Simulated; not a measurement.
Molecular dynamics of BSiNH$_{3}$ClO$_{2}$ (part 1 of 2)

BSiNH$_{3}$ClO$_{2}$, SMILES N[Si]1(O)OB1Cl, computed with RKS PBE/def2-SVP.

The geometry comes from this level: PBE0-D4/def2-TZVP. Figures and captions count atoms from 1; the log counts them from 0 in places.

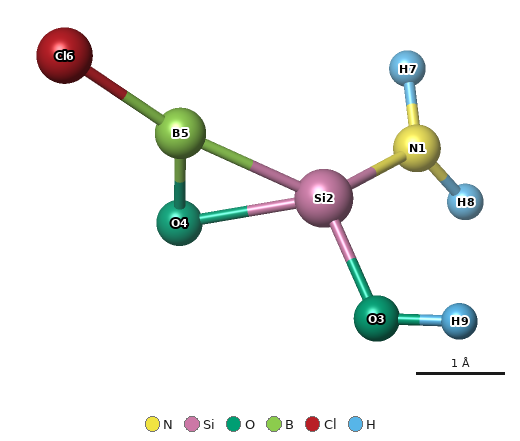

Fig. 1: The input geometry (ball-and-stick view, seen at a tilt; atoms are numbered from 1 in the order of the input).

**The input**
```yaml
crystal:
  periodic: [false, false, false]
  atoms:
    - {symbol: N, position_ang: [0.434526, -1.168732, -0.925336]}
    - {symbol: Si, position_ang: [0.119844, 0.027620, 0.225042]}
    - {symbol: O, position_ang: [0.532825, -0.544101, 1.696497]}
    - {symbol: O, position_ang: [-1.447665, 0.727590, 0.354401]}
    - {symbol: B, position_ang: [-0.626994, 1.722061, -0.067372]}
    - {symbol: Cl, position_ang: [-0.999768, 3.376331, -0.421228]}
    - {symbol: H, position_ang: [0.392310, -0.970588, -1.910867]}
    - {symbol: H, position_ang: [0.348208, -2.151949, -0.724080]}
    - {symbol: H, position_ang: [1.335116, -1.064630, 1.755944]}
basis:
  gaussian: {orbitals: def2-SVP}
hamiltonian: {xc: {name: PBE}}
md: {timestep: 2 fs, n_steps: 50, ensemble: nve, temperature: 300, initial_velocities: maxwell_boltzmann, seed: 769}
```

Hardware: 4 threads of Arm Neoverse V1, 23 GiB of memory available, shared host.

Launch command:
```bash
dft run in.yaml --threads 4 --pin off --events-out ev --progress --plain --max-ram 10444MiB
```

**The program's output**
```
Functional definition: PBE
  name "PBE"
  cite "Perdew, Burke & Ernzerhof, Phys. Rev. Lett. 77, 3865 (1996) doi:10.1103/PhysRevLett.77.3865"
  parent pbe
  parameter kappa = 0.804
  parameter beta = 0.06672455060314922
  exchange = pbe_x(kappa = kappa, mu = beta*pi^2/3)
  correlation = pbe_c(beta = beta)
1177 factors; their error is unknown
mean field evaluation 1: about -26670.0352 eV, gradient 9.2e1 eV
mean field evaluation 2: about -26610.8732 eV, gradient 1.9e2 eV
mean field evaluation 4: about -26685.4730 eV, gradient 1.6e1 eV
mean field evaluation 8: about -26685.9269 eV, gradient 1.9e-1 eV
mean field evaluation 16: about -26685.8590 eV, gradient 9.3e-4 eV
mean field -26685.85902599 eV, -980.6872308802 hartree, gradient 6.9e-5 eV, S^2 0.000000; 0 other end points of the search recorded, 0 dependent functions left out
the calculation of the forces begins
reference -26685.85906103 eV, -980.6872321680 hartree; 31, 31 occupied and 76, 76 virtual orbitals, 1177 factors
md step     0: t =     0.00 fs  T =   300.0 K  F+E_penalty+E_count = -26685.85902599 eV  E_kin = 0.271446 eV  conserved = -26685.58757999 eV  (28 SCF iters)
these checks for a lower state are left out or cut short: starts, cluster_reference, orbital_swaps, neighbouring_geometries, increment
1177 factors; their error is unknown
mean field -26685.80379479 eV, -980.6852011712 hartree, gradient 2.2e-5 eV, S^2 0.000000; 0 other end points of the search recorded, 0 dependent functions left out
the calculation of the forces begins
reference -26685.80383019 eV, -980.6852024719 hartree; 31, 31 occupied and 76, 76 virtual orbitals, 1177 factors
md step     1: t =     2.00 fs  T =   260.3 K  F+E_penalty+E_count = -26685.80379479 eV  E_kin = 0.235551 eV  conserved = -26685.56824362 eV  (30 SCF iters)
[... from here on the SCF iterations and repeated set-up lines of each step are left out, up to the last step ...]
md step     2: t =     4.00 fs  T =   241.2 K  F+E_penalty+E_count = -26685.79005355 eV  E_kin = 0.218230 eV  conserved = -26685.57182400 eV  (30 SCF iters)
md step     3: t =     6.00 fs  T =   234.1 K  F+E_penalty+E_count = -26685.78777560 eV  E_kin = 0.211821 eV  conserved = -26685.57595510 eV  (29 SCF iters)
md step     4: t =     8.00 fs  T =   232.2 K  F+E_penalty+E_count = -26685.78435371 eV  E_kin = 0.210123 eV  conserved = -26685.57423071 eV  (29 SCF iters)
md step     5: t =    10.00 fs  T =   244.5 K  F+E_penalty+E_count = -26685.79696075 eV  E_kin = 0.221191 eV  conserved = -26685.57577015 eV  (30 SCF iters)
md step     6: t =    12.00 fs  T =   215.5 K  F+E_penalty+E_count = -26685.76432146 eV  E_kin = 0.194959 eV  conserved = -26685.56936285 eV  (29 SCF iters)
md step     7: t =    14.00 fs  T =   220.5 K  F+E_penalty+E_count = -26685.77609525 eV  E_kin = 0.199535 eV  conserved = -26685.57656026 eV  (30 SCF iters)
md step     8: t =    16.00 fs  T =   201.2 K  F+E_penalty+E_count = -26685.74993788 eV  E_kin = 0.182029 eV  conserved = -26685.56790929 eV  (30 SCF iters)
md step     9: t =    18.00 fs  T =   217.3 K  F+E_penalty+E_count = -26685.77363053 eV  E_kin = 0.196581 eV  conserved = -26685.57704979 eV  (30 SCF iters)
md step    10: t =    20.00 fs  T =   213.4 K  F+E_penalty+E_count = -26685.76925359 eV  E_kin = 0.193066 eV  conserved = -26685.57618718 eV  (31 SCF iters)
md step    11: t =    22.00 fs  T =   190.8 K  F+E_penalty+E_count = -26685.74218477 eV  E_kin = 0.172646 eV  conserved = -26685.56953867 eV  (29 SCF iters)
md step    12: t =    24.00 fs  T =   176.0 K  F+E_penalty+E_count = -26685.74343065 eV  E_kin = 0.159282 eV  conserved = -26685.58414858 eV  (30 SCF iters)
md step    13: t =    26.00 fs  T =   127.6 K  F+E_penalty+E_count = -26685.68024094 eV  E_kin = 0.115425 eV  conserved = -26685.56481569 eV  (30 SCF iters)
md step    14: t =    28.00 fs  T =   161.5 K  F+E_penalty+E_count = -26685.72699940 eV  E_kin = 0.146167 eV  conserved = -26685.58083263 eV  (31 SCF iters)
md step    15: t =    30.00 fs  T =   165.1 K  F+E_penalty+E_count = -26685.71470072 eV  E_kin = 0.149350 eV  conserved = -26685.56535052 eV  (31 SCF iters)
md step    16: t =    32.00 fs  T =   233.5 K  F+E_penalty+E_count = -26685.79608201 eV  E_kin = 0.211231 eV  conserved = -26685.58485079 eV  (31 SCF iters)
md step    17: t =    34.00 fs  T =   234.4 K  F+E_penalty+E_count = -26685.78190663 eV  E_kin = 0.212076 eV  conserved = -26685.56983044 eV  (31 SCF iters)
md step    18: t =    36.00 fs  T =   242.1 K  F+E_penalty+E_count = -26685.79769490 eV  E_kin = 0.219095 eV  conserved = -26685.57860019 eV  (29 SCF iters)
md step    19: t =    38.00 fs  T =   222.9 K  F+E_penalty+E_count = -26685.77216823 eV  E_kin = 0.201653 eV  conserved = -26685.57051549 eV  (31 SCF iters)
md step    20: t =    40.00 fs  T =   230.6 K  F+E_penalty+E_count = -26685.78442496 eV  E_kin = 0.208626 eV  conserved = -26685.57579871 eV  (29 SCF iters)
md step    21: t =    42.00 fs  T =   248.5 K  F+E_penalty+E_count = -26685.80364379 eV  E_kin = 0.224808 eV  conserved = -26685.57883603 eV  (31 SCF iters)
md step    22: t =    44.00 fs  T =   233.2 K  F+E_penalty+E_count = -26685.78494324 eV  E_kin = 0.210990 eV  conserved = -26685.57395315 eV  (29 SCF iters)
md step    23: t =    46.00 fs  T =   205.2 K  F+E_penalty+E_count = -26685.76308469 eV  E_kin = 0.185684 eV  conserved = -26685.57740090 eV  (30 SCF iters)
md step    24: t =    48.00 fs  T =   161.3 K  F+E_penalty+E_count = -26685.71740185 eV  E_kin = 0.145965 eV  conserved = -26685.57143667 eV  (30 SCF iters)
md step    25: t =    50.00 fs  T =   183.7 K  F+E_penalty+E_count = -26685.74482147 eV  E_kin = 0.166252 eV  conserved = -26685.57856946 eV  (29 SCF iters)
md step    26: t =    52.00 fs  T =   207.2 K  F+E_penalty+E_count = -26685.76070041 eV  E_kin = 0.187522 eV  conserved = -26685.57317885 eV  (31 SCF iters)
md step    27: t =    54.00 fs  T =   246.2 K  F+E_penalty+E_count = -26685.80480255 eV  E_kin = 0.222804 eV  conserved = -26685.58199869 eV  (30 SCF iters)
md step    28: t =    56.00 fs  T =   223.1 K  F+E_penalty+E_count = -26685.77914173 eV  E_kin = 0.201853 eV  conserved = -26685.57728909 eV  (31 SCF iters)
md step    29: t =    58.00 fs  T =   190.4 K  F+E_penalty+E_count = -26685.74667609 eV  E_kin = 0.172315 eV  conserved = -26685.57436061 eV  (30 SCF iters)
md step    30: t =    60.00 fs  T =   172.5 K  F+E_penalty+E_count = -26685.73850701 eV  E_kin = 0.156104 eV  conserved = -26685.58240349 eV  (31 SCF iters)
md step    31: t =    62.00 fs  T =   142.4 K  F+E_penalty+E_count = -26685.69500061 eV  E_kin = 0.128873 eV  conserved = -26685.56612730 eV  (30 SCF iters)
md step    32: t =    64.00 fs  T =   160.4 K  F+E_penalty+E_count = -26685.72759299 eV  E_kin = 0.145109 eV  conserved = -26685.58248350 eV  (29 SCF iters)
md step    33: t =    66.00 fs  T =   136.8 K  F+E_penalty+E_count = -26685.68950768 eV  E_kin = 0.123812 eV  conserved = -26685.56569602 eV  (30 SCF iters)
md step    34: t =    68.00 fs  T =   176.6 K  F+E_penalty+E_count = -26685.74910830 eV  E_kin = 0.159824 eV  conserved = -26685.58928426 eV  (31 SCF iters)
md step    35: t =    70.00 fs  T =   140.0 K  F+E_penalty+E_count = -26685.68014638 eV  E_kin = 0.126708 eV  conserved = -26685.55343816 eV  (31 SCF iters)
md step    36: t =    72.00 fs  T =   199.3 K  F+E_penalty+E_count = -26685.77190002 eV  E_kin = 0.180307 eV  conserved = -26685.59159347 eV  (30 SCF iters)
md step    37: t =    74.00 fs  T =   176.0 K  F+E_penalty+E_count = -26685.72275538 eV  E_kin = 0.159217 eV  conserved = -26685.56353851 eV  (31 SCF iters)
md step    38: t =    76.00 fs  T =   236.8 K  F+E_penalty+E_count = -26685.80190025 eV  E_kin = 0.214234 eV  conserved = -26685.58766610 eV  (31 SCF iters)
md step    39: t =    78.00 fs  T =   199.3 K  F+E_penalty+E_count = -26685.74513354 eV  E_kin = 0.180305 eV  conserved = -26685.56482882 eV  (31 SCF iters)
md step    40: t =    80.00 fs  T =   196.7 K  F+E_penalty+E_count = -26685.76964089 eV  E_kin = 0.178009 eV  conserved = -26685.59163169 eV  (30 SCF iters)
md step    41: t =    82.00 fs  T =   147.8 K  F+E_penalty+E_count = -26685.70383473 eV  E_kin = 0.133731 eV  conserved = -26685.57010335 eV  (31 SCF iters)
md step    42: t =    84.00 fs  T =   155.1 K  F+E_penalty+E_count = -26685.71860972 eV  E_kin = 0.140350 eV  conserved = -26685.57826003 eV  (29 SCF iters)
md step    43: t =    86.00 fs  T =   172.5 K  F+E_penalty+E_count = -26685.73786513 eV  E_kin = 0.156100 eV  conserved = -26685.58176504 eV  (30 SCF iters)
md step    44: t =    88.00 fs  T =   170.5 K  F+E_penalty+E_count = -26685.72967185 eV  E_kin = 0.154306 eV  conserved = -26685.57536552 eV  (30 SCF iters)
md step    45: t =    90.00 fs  T =   170.3 K  F+E_penalty+E_count = -26685.73312295 eV  E_kin = 0.154101 eV  conserved = -26685.57902152 eV  (29 SCF iters)
md step    46: t =    92.00 fs  T =   144.6 K  F+E_penalty+E_count = -26685.70074546 eV  E_kin = 0.130828 eV  conserved = -26685.56991732 eV  (30 SCF iters)
md step    47: t =    94.00 fs  T =   189.2 K  F+E_penalty+E_count = -26685.75553575 eV  E_kin = 0.171208 eV  conserved = -26685.58432727 eV  (30 SCF iters)
md step    48: t =    96.00 fs  T =   187.2 K  F+E_penalty+E_count = -26685.73047326 eV  E_kin = 0.169361 eV  conserved = -26685.56111262 eV  (29 SCF iters)
md step    49: t =    98.00 fs  T =   231.9 K  F+E_penalty+E_count = -26685.79741477 eV  E_kin = 0.209854 eV  conserved = -26685.58756059 eV  (30 SCF iters)
these checks for a lower state are left out or cut short: starts, cluster_reference, orbital_swaps, neighbouring_geometries, increment
1177 factors; their error is unknown
mean field -26685.75231897 eV, -980.6833094696 hartree, gradient 2.2e-5 eV, S^2 0.000000; 0 other end points of the search recorded, 0 dependent functions left out
the calculation of the forces begins
reference -26685.75235441 eV, -980.6833107720 hartree; 31, 31 occupied and 76, 76 virtual orbitals, 1177 factors
1177 factors; their error is unknown
mean field evaluation 416: about -26685.1698 eV, gradient 1.9e1 eV
mean field -26685.75231897 eV, -980.6833094696 hartree, gradient 2.1e-5 eV, S^2 0.000000; 1 other end points of the search recorded, 0 dependent functions left out
the calculation of the forces begins
reference -26685.75235441 eV, -980.6833107720 hartree; 31, 31 occupied and 76, 76 virtual orbitals, 1177 factors
md step    50: t =   100.00 fs  T =   200.4 K  F+E_penalty+E_count = -26685.75231897 eV  E_kin = 0.181333 eV  conserved = -26685.57098604 eV  (30 SCF iters)
```

Cost: the run behind this (9 atoms in its input) took 58 s (wall time) on 4 threads of Arm Neoverse V1. The machine was shared, so the time is rough. The program was a development build.
